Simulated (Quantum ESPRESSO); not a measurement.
# Magnetic state of CrSe2 from several starts, part 2 of 2

A self-consistent run ends on one state, which hangs on the start. Several orders of CrSe2 are started in Quantum ESPRESSO and their energies compared.

Quantum ESPRESSO 7.5; PBEsol with U = 3.5 eV on Cr d (ortho-atomic projectors); plane waves with GBRV 1.5 PBEsol potentials, no spin-orbit coupling.

So far, absolute magnetization (μB): step 2 (run 1 (ferro +)) 4.00.

**3. Run 2, typed as antiferro q=(0,1/2,0) +−**

The cell is doubled to 6 atoms to hold this order. The wavevector q is in fractions of the reciprocal vectors of the crystal's primitive cell, as the cells of these inputs are built from it; moments change sign between cells as cos(2π q·R).

Input file pw.in:

```
&CONTROL
  calculation = 'scf'
  prefix = 'pwscf'
  outdir = './tmp'
  pseudo_dir = './pseudo'
  disk_io = 'nowf'
/
&SYSTEM
  ibrav = 0
  celldm(1) = 8
  nat = 6
  ntyp = 3
  ecutwfc = 40
  ecutrho = 280
  nbnd = 36
  occupations = 'smearing'
  smearing = 'fd'
  degauss = 0.00146997
  nspin = 2
  starting_magnetization(1) = 0.2143
  starting_magnetization(2) = -0.2143
  starting_magnetization(3) = 0
/
&ELECTRONS
  conv_thr = 1.2d-08
  electron_maxstep = 150
  mixing_beta = 0.3
/
ATOMIC_SPECIES
Cr1    51.9961 cr_pbesol_v1.5.uspp.F.UPF
Cr2    51.9961 cr_pbesol_v1.5.uspp.F.UPF
Se     78.9710 se_pbesol_v1.uspp.F.UPF
CELL_PARAMETERS alat
   0.8333847648077    0.0000000000000    0.0000000000000
  -0.8333847648077    1.4434647548815    0.0000000000000
   0.0000000000000    0.0000000000000    1.3636799600999
ATOMIC_POSITIONS crystal
Cr1     0.0000000000    0.0000000000    0.0000000000
Cr2     0.0000000000    0.5000000000    0.0000000000
Se      0.6666666700    0.1666666650    0.7528510100
Se      0.6666666700    0.6666666650    0.7528510100
Se      0.3333333300    0.3333333350    0.2471489900
Se      0.3333333300    0.8333333350    0.2471489900
K_POINTS automatic
8 4 4 0 0 0
HUBBARD {ortho-atomic}
U Cr1-3d 3.5000
U Cr2-3d 3.5000
```

Started as:

```console
$ OMP_NUM_THREADS=1 mpirun -n 4 pw.x -nk 4 -in pw.in > pw.out
```

Output:

```text
[banner, memory and clock lines left out]
Program PWSCF v.7.5 starts

     Message from routine setup:
     using ibrav=0 with symmetry is DISCOURAGED, use correct ibrav instead

     bravais-lattice index     =            0
     lattice parameter (alat)  =       8.0000  a.u.
     unit-cell volume          =     839.9127 (a.u.)^3
     number of atoms/cell      =            6
     number of atomic types    =            3
     number of electrons       =        52.00
     number of Kohn-Sham states=           36
     kinetic-energy cutoff     =      40.0000  Ry
     charge density cutoff     =     280.0000  Ry
     scf convergence threshold =      1.2E-08
     mixing beta               =       0.3000
     number of iterations used =            8  plain     mixing
     Exchange-correlation= SLA  PW   PSX  PSC
                           (   1   4  10   8   0   0   0)
     Hubbard projectors: ortho-atomic
     Hubbard parameters of DFT+U (Dudarev formulation) in eV:
     U(Cr1-3d) =  3.5000
     U(Cr2-3d) =  3.5000

     Internal variables: lda_plus_u =T, lda_plus_u_kind = 0

     Internal variables: orbital_resolved =F, hub_pot_fix =F, apply_U = F

     celldm(1)=   8.000000  celldm(2)=   0.000000  celldm(3)=   0.000000
     celldm(4)=   0.000000  celldm(5)=   0.000000  celldm(6)=   0.000000

     crystal axes: (cart. coord. in units of alat)
               a(1) = (   0.833385   0.000000   0.000000 )
               a(2) = (  -0.833385   1.443465   0.000000 )
               a(3) = (   0.000000   0.000000   1.363680 )

     reciprocal axes: (cart. coord. in units 2 pi/alat)
               b(1) = (  1.199926  0.692778 -0.000000 )
               b(2) = (  0.000000  0.692778  0.000000 )
               b(3) = (  0.000000 -0.000000  0.733310 )

     PseudoPot. # 1 for Cr read from file:
     cr_pbesol_v1.5.uspp.F.UPF
     Pseudo is Ultrasoft + core correction, Zval = 14.0

     PseudoPot. # 2 for Cr read from file:
     cr_pbesol_v1.5.uspp.F.UPF
     Pseudo is Ultrasoft + core correction, Zval = 14.0

     PseudoPot. # 3 for Se read from file:
     se_pbesol_v1.uspp.F.UPF
     Pseudo is Ultrasoft + core correction, Zval =  6.0

     atomic species   valence    mass     pseudopotential
     Cr1              14.00    51.99610     Cr( 1.00)
     Cr2              14.00    51.99610     Cr( 1.00)
     Se                6.00    78.97100     Se( 1.00)

     Starting magnetic structure
     atomic species   magnetization
     Cr1             0.214
     Cr2            -0.214
     Se              0.000

      4 Sym. Ops., with inversion, found

   Cartesian axes

     site n.     atom                  positions (alat units)
         1        Cr1    tau(   1) = (   0.0000000   0.0000000   0.0000000  )
         2        Cr2    tau(   2) = (  -0.4166924   0.7217324   0.0000000  )
         3        Se     tau(   3) = (   0.4166924   0.2405775   1.0266478  )
         4        Se     tau(   4) = (   0.0000000   0.9623098   1.0266478  )
         5        Se     tau(   5) = (  -0.0000000   0.4811549   0.3370321  )
         6        Se     tau(   6) = (  -0.4166924   1.2028873   0.3370321  )

     number of k points=    46  Fermi-Dirac smearing, width (Ry)=  0.0015
                       cart. coord. in units 2pi/alat
        k(    1) = (   0.0000000   0.0000000   0.0000000), wk =   0.0078125
        k(    2) = (   0.0000000   0.0000000   0.1833275), wk =   0.0156250
        k(    3) = (   0.0000000   0.0000000  -0.3666549), wk =   0.0078125
        k(    4) = (   0.0000000   0.1731944   0.0000000), wk =   0.0156250
        k(    5) = (   0.0000000   0.1731944   0.1833275), wk =   0.0156250
        [... 41 further k-points ...]

     Dense  grid:    66457 G-vectors     FFT dimensions: (  36,  72,  60)

     Smooth grid:    28727 G-vectors     FFT dimensions: (  27,  54,  45)

     Check: negative core charge=   -0.000002
     Generating pointlists ...
     new r_m :   0.2423 (alat units)  1.9386 (a.u.) for type    1
     new r_m :   0.2423 (alat units)  1.9386 (a.u.) for type    2
     new r_m :   0.2423 (alat units)  1.9386 (a.u.) for type    3

     Initial potential from superposition of free atoms

     starting charge      49.9997, renormalised to      52.0000

     negative rho (up, down):  1.623E-03 1.623E-03

     STARTING HUBBARD OCCUPATIONS:

     =================== HUBBARD OCCUPATIONS ===================
     ------------------------ ATOM    1 ------------------------
     Tr[ns(  1)] (up, down, total) =   3.40000  0.00000  3.40000
     Atomic magnetic moment for atom   1 =   3.40000
     [... lines left out ...]
     ------------------------ ATOM    2 ------------------------
     Tr[ns(  2)] (up, down, total) =   0.00000  3.40000  3.40000
     Atomic magnetic moment for atom   2 =  -3.40000
     [... lines left out ...]
     Number of occupied Hubbard levels =    6.8000

     Atomic wfc used for Hubbard projectors are orthogonalized

     Starting wfcs are   36 randomized atomic wfcs

     Self-consistent Calculation

     iteration #  1     ecut=    40.00 Ry     beta= 0.30
     Davidson diagonalization with overlap
     ethr =  1.00E-02,  avg # of iterations =  4.6

     =================== HUBBARD OCCUPATIONS ===================
     ------------------------ ATOM    1 ------------------------
     Tr[ns(  1)] (up, down, total) =   3.21360  0.48095  3.69455
     Atomic magnetic moment for atom   1 =   2.73264
     [... lines left out ...]
     ------------------------ ATOM    2 ------------------------
     Tr[ns(  2)] (up, down, total) =   0.48096  3.21217  3.69313
     Atomic magnetic moment for atom   2 =  -2.73121
     [... lines left out ...]
     Number of occupied Hubbard levels =    7.3877

     negative rho (up, down):  1.794E-03 1.795E-03

     total energy              =    -523.41644266 Ry
     estimated scf accuracy    <       1.37799836 Ry

     total magnetization       =     0.00 Bohr mag/cell
     absolute magnetization    =     5.86 Bohr mag/cell

     iteration #  2     ecut=    40.00 Ry     beta= 0.30
     Davidson diagonalization with overlap
     ethr =  2.65E-03,  avg # of iterations =  2.1

     negative rho (up, down):  1.645E-03 1.645E-03

     total energy              =    -523.61272486 Ry
     estimated scf accuracy    <       1.90464474 Ry

     total magnetization       =     0.00 Bohr mag/cell
     absolute magnetization    =     7.16 Bohr mag/cell

     [... further iterations left out ...]

     iteration # 14     ecut=    40.00 Ry     beta= 0.30
     Davidson diagonalization with overlap
     ethr =  7.97E-11,  avg # of iterations =  2.6

     negative rho (up, down):  3.009E-03 3.009E-03

     total energy              =    -523.83353073 Ry
     estimated scf accuracy    <       0.00000002 Ry

     total magnetization       =     0.00 Bohr mag/cell
     absolute magnetization    =     7.20 Bohr mag/cell

     iteration # 15     ecut=    40.00 Ry     beta= 0.30
     Davidson diagonalization with overlap
     ethr =  3.73E-11,  avg # of iterations =  2.2

     negative rho (up, down):  3.008E-03 3.008E-03

     Magnetic moment per site  (integrated on atomic sphere of radius R)
     atom   1 (R=0.242)  charge= 12.1054  magn=  2.9370
     atom   2 (R=0.242)  charge= 12.1054  magn= -2.9370
     atom   3 (R=0.242)  charge=  3.6738  magn= -0.0540
     atom   4 (R=0.242)  charge=  3.6738  magn=  0.0540
     atom   5 (R=0.242)  charge=  3.6738  magn=  0.0540
     atom   6 (R=0.242)  charge=  3.6738  magn= -0.0540

     End of self-consistent calculation

     =================== HUBBARD OCCUPATIONS ===================
     ------------------------ ATOM    1 ------------------------
     Tr[ns(  1)] (up, down, total) =   3.90206  0.60666  4.50872
     Atomic magnetic moment for atom   1 =   3.29540
     [... lines left out ...]
     ------------------------ ATOM    2 ------------------------
     Tr[ns(  2)] (up, down, total) =   0.60665  3.90205  4.50870
     Atomic magnetic moment for atom   2 =  -3.29540
     [... lines left out ...]
     Number of occupied Hubbard levels =    9.0174

     [... lines left out ...]
     the Fermi energy is     7.4570 ev

!    total energy              =    -523.83353078 Ry
     estimated scf accuracy    <          2.8E-09 Ry
     smearing contrib. (-TS)   =      -0.00046203 Ry
     internal energy E=F+TS    =    -523.83306875 Ry

     The total energy is F=E-TS. E is the sum of the following terms:
     one-electron contribution =    -283.30558445 Ry
     hartree contribution      =     160.54628157 Ry
     xc contribution           =    -162.34569649 Ry
     ewald contribution        =    -239.01646782 Ry
     Hubbard energy            =       0.28839845 Ry

     total magnetization       =     0.00 Bohr mag/cell
     absolute magnetization    =     7.20 Bohr mag/cell

     convergence has been achieved in  15 iterations
```

Elapsed: 3.5 min, on 4 MPI ranks of Intel Xeon at 2.50GHz (Skylake/Cascade Lake), shared host; peak memory 0.85 GiB; 14 min of CPU time.

Spin moment in the atom's sphere by atom:

```tsv
atom	spin moment in the atom's sphere (μB)
Cr1	2.94
Cr2	-2.94
Se3	-0.05
Se4	0.05
Se5	0.05
Se6	-0.05
```

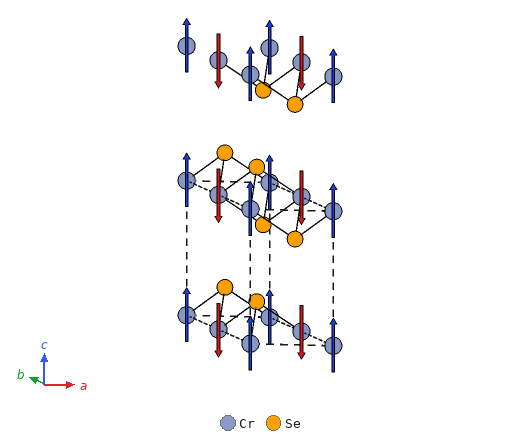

Spin moment in the atom's sphere as arrows, the longest 2.94 μB. Up and down stand for the sign. Arrows give size and sign along the axis of quantisation, drawn up and down the page. The two directions have two colours. Bonds to atoms that aren't drawn are left out. 1×1×2 cells are drawn. Some periodic images of atoms are drawn too.

Numbers from this step:

```
smearing term TS       : 0.006286 eV
magnetization          : 0 μB
absolute magnetization : 7.202 μB
final state            : antiferromagnetic
```

**4. Run 3 (antiferro q=(0,0,1/2) +−)**

The cell is doubled to 6 atoms to hold this order.

Input file pw.in:

```
&CONTROL
  calculation = 'scf'
  prefix = 'pwscf'
  outdir = './tmp'
  pseudo_dir = './pseudo'
  disk_io = 'nowf'
/
&SYSTEM
  ibrav = 0
  celldm(1) = 8
  nat = 6
  ntyp = 3
  ecutwfc = 40
  ecutrho = 280
  nbnd = 36
  occupations = 'smearing'
  smearing = 'fd'
  degauss = 0.00146997
  nspin = 2
  starting_magnetization(1) = 0.2143
  starting_magnetization(2) = -0.2143
  starting_magnetization(3) = 0
/
&ELECTRONS
  conv_thr = 1.2d-08
  electron_maxstep = 150
  mixing_beta = 0.3
/
ATOMIC_SPECIES
Cr1    51.9961 cr_pbesol_v1.5.uspp.F.UPF
Cr2    51.9961 cr_pbesol_v1.5.uspp.F.UPF
Se     78.9710 se_pbesol_v1.uspp.F.UPF
CELL_PARAMETERS alat
   0.8333847648077    0.0000000000000    0.0000000000000
  -0.4166923824039    0.7217323774408    0.0000000000000
   0.0000000000000    0.0000000000000    2.7273599201999
ATOMIC_POSITIONS crystal
Cr1     0.0000000000    0.0000000000    0.0000000000
Cr2     0.0000000000    0.0000000000    0.5000000000
Se      0.6666666700    0.3333333300    0.3764255050
Se      0.6666666700    0.3333333300    0.8764255050
Se      0.3333333300    0.6666666700    0.1235744950
Se      0.3333333300    0.6666666700    0.6235744950
K_POINTS automatic
8 8 2 0 0 0
HUBBARD {ortho-atomic}
U Cr1-3d 3.5000
U Cr2-3d 3.5000
```

Output:

```text
     [... lines left out ...]
Program PWSCF v.7.5 starts
     [... lines left out ...]
     number of atoms/cell      =            6
     [... lines left out ...]
     number of electrons       =        52.00
     number of Kohn-Sham states=           36
     kinetic-energy cutoff     =      40.0000  Ry
     charge density cutoff     =     280.0000  Ry
     scf convergence threshold =      1.2E-08
     [... lines left out ...]
     12 Sym. Ops., with inversion, found
     [... lines left out ...]
     number of k points=    20  Fermi-Dirac smearing, width (Ry)=  0.0015
     [... lines left out ...]
     iteration # 15     ecut=    40.00 Ry     beta= 0.30
     [... lines left out ...]
     Magnetic moment per site  (integrated on atomic sphere of radius R)
     atom   1 (R=0.242)  charge= 12.1121  magn=  3.0233
     atom   2 (R=0.242)  charge= 12.1120  magn= -3.0232
     atom   3 (R=0.242)  charge=  3.6731  magn=  0.2374
     atom   4 (R=0.242)  charge=  3.6731  magn= -0.2374
     atom   5 (R=0.242)  charge=  3.6731  magn= -0.2374
     atom   6 (R=0.242)  charge=  3.6731  magn=  0.2374
     [... lines left out ...]
     Tr[ns(  1)] (up, down, total) =   3.95085  0.56225  4.51310
     [... lines left out ...]
     Tr[ns(  2)] (up, down, total) =   0.56225  3.95081  4.51305
     [... lines left out ...]
     the Fermi energy is     7.4586 ev
!    total energy              =    -523.84691596 Ry
     estimated scf accuracy    <          8.2E-09 Ry
     smearing contrib. (-TS)   =      -0.00021318 Ry
     [... lines left out ...]
     total magnetization       =     0.00 Bohr mag/cell
     absolute magnetization    =     8.08 Bohr mag/cell
     convergence has been achieved in  15 iterations
```

It took 2 min on 4 MPI ranks; peak memory 0.72 GiB.

Spin moment in the atom's sphere by atom:

```tsv
atom	spin moment in the atom's sphere (μB)
Cr1	3.02
Cr2	-3.02
Se3	0.24
Se4	-0.24
Se5	-0.24
Se6	0.24
```

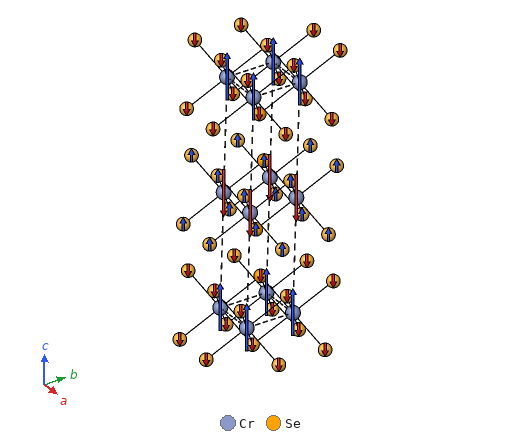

Spin moment in the atom's sphere as arrows, the longest 3.02 μB. Up and down stand for the sign. Arrows give size and sign along the axis of quantisation, drawn up and down the page. Each arrow also spans its atom, so small moments look longer than they are. The two directions have two colours. Some periodic images of atoms are drawn too.

This step gave:

* smearing term TS: 0.002900 eV
* magnetization: 0 μB
* absolute magnetization: 8.081 μB
* final state: antiferromagnetic

**5. Run 4 (ferro +)**

Input file pw.in:

```
&CONTROL
  calculation = 'scf'
  prefix = 'pwscf'
  outdir = './tmp'
  pseudo_dir = './pseudo'
  disk_io = 'nowf'
/
&SYSTEM
  ibrav = 0
  celldm(1) = 8
  nat = 3
  ntyp = 2
  ecutwfc = 40
  ecutrho = 280
  nbnd = 22
  occupations = 'smearing'
  smearing = 'fd'
  degauss = 0.00146997
  nspin = 2
  starting_magnetization(1) = 0.2143
  starting_magnetization(2) = 0
/
&ELECTRONS
  conv_thr = 6d-09
  electron_maxstep = 150
  mixing_beta = 0.3
/
ATOMIC_SPECIES
Cr     51.9961 cr_pbesol_v1.5.uspp.F.UPF
Se     78.9710 se_pbesol_v1.uspp.F.UPF
CELL_PARAMETERS alat
   0.8333847648077    0.0000000000000    0.0000000000000
  -0.4166923824039    0.7217323774408    0.0000000000000
   0.0000000000000    0.0000000000000    1.3636799600999
ATOMIC_POSITIONS crystal
Cr      0.0000000000    0.0000000000    0.0000000000
Se      0.6666666700    0.3333333300    0.7528510100
Se      0.3333333300    0.6666666700    0.2471489900
K_POINTS automatic
8 8 4 0 0 0
HUBBARD {ortho-atomic}
U Cr-3d 3.5000
```

Output:

```text
     [... lines left out ...]
Program PWSCF v.7.5 starts
     [... lines left out ...]
     number of atoms/cell      =            3
     [... lines left out ...]
     number of electrons       =        26.00
     number of Kohn-Sham states=           22
     kinetic-energy cutoff     =      40.0000  Ry
     charge density cutoff     =     280.0000  Ry
     scf convergence threshold =      6.0E-09
     [... lines left out ...]
     12 Sym. Ops., with inversion, found
     [... lines left out ...]
     number of k points=    35  Fermi-Dirac smearing, width (Ry)=  0.0015
     [... lines left out ...]
     iteration # 13     ecut=    40.00 Ry     beta= 0.30
     [... lines left out ...]
     Magnetic moment per site  (integrated on atomic sphere of radius R)
     atom   1 (R=0.242)  charge= 12.1092  magn=  2.9890
     atom   2 (R=0.242)  charge=  3.6734  magn= -0.2434
     atom   3 (R=0.242)  charge=  3.6734  magn= -0.2434
     [... lines left out ...]
     Tr[ns(  1)] (up, down, total) =   3.93272  0.58098  4.51370
     [... lines left out ...]
     the Fermi energy is     7.3909 ev
!    total energy              =    -261.92347551 Ry
     estimated scf accuracy    <          1.4E-09 Ry
     smearing contrib. (-TS)   =      -0.00007133 Ry
     [... lines left out ...]
     total magnetization       =     2.60 Bohr mag/cell
     absolute magnetization    =     4.00 Bohr mag/cell
     convergence has been achieved in  13 iterations
```

It took 44 s on 4 MPI ranks; peak memory 0.45 GiB; 2.8 min of CPU time.

This step gave:

```
smearing term TS       : 9.70e-4 eV
magnetization          : 2.605 μB
absolute magnetization : 4.001 μB
final state            : ferromagnetic
largest moment         : 2.989 μB
```

**6. Energies of the orders**

An order is kept where moments of 0.15 μB or more survive with the typed signs; meshes match where a doubled cell samples the same k points as the first cell.

Orders:

```tsv
start	final state	typed order kept	energy over the lowest (meV a seeded atom)	largest site moment (μB)	net moment (μB a cell of the first run)	mesh matched	CPU time (s)
ferro +	ferromagnetic	yes	0	2.989	2.605	yes	169.7
antiferro q=(0,1/2,0) +-	antiferromagnetic	yes	91.3	2.937	0	yes	835.3
antiferro q=(0,0,1/2) +-	antiferromagnetic	yes	0.2386	3.023	0	yes	459.6
ferro +	ferromagnetic	yes	0	2.989	2.605	yes	169
```

**7. Occupations of the corrected shells in the lowest state**

Occupations of the Hubbard shells:

```tsv
block	type	shell	spin	electrons	occupation numbers
1	Cr	3d	up	3.933	0.542 0.542 0.949 0.949 0.951
1	Cr	3d	down	0.581	0.044 0.047 0.047 0.221 0.221
```

**8. What came out**

```
lowest state found      : ferromagnetic (from ferro + and ferro +)
largest site moment     : 2.99 μB
next state with moments : antiferromagnetic, 0.239 meV a seeded atom higher
```

The two lowest states lie so close that the mesh, the smearing, the functional or spin–orbit coupling could swap them. Only these 4 starts were compared; other wavevectors, canted and longer-period orders were not.

[Logs and program files are shortened in this print: banners, set-up blocks, solver, clock and traceback lines can be left out without a mark of their own.]

[Logs are printed without paths, hosts, clocks, repeated set-up lines and the standing remarks that a program may print on its own settings, such as how far it seeks lower states.]

[Hosts, paths, dates, database ids (printed as entryN), source tags and the programs' standing remarks are cut or masked in the printed files.]

[Where a cell is said to come from a database of computed structures, the database is the Materials Project.]
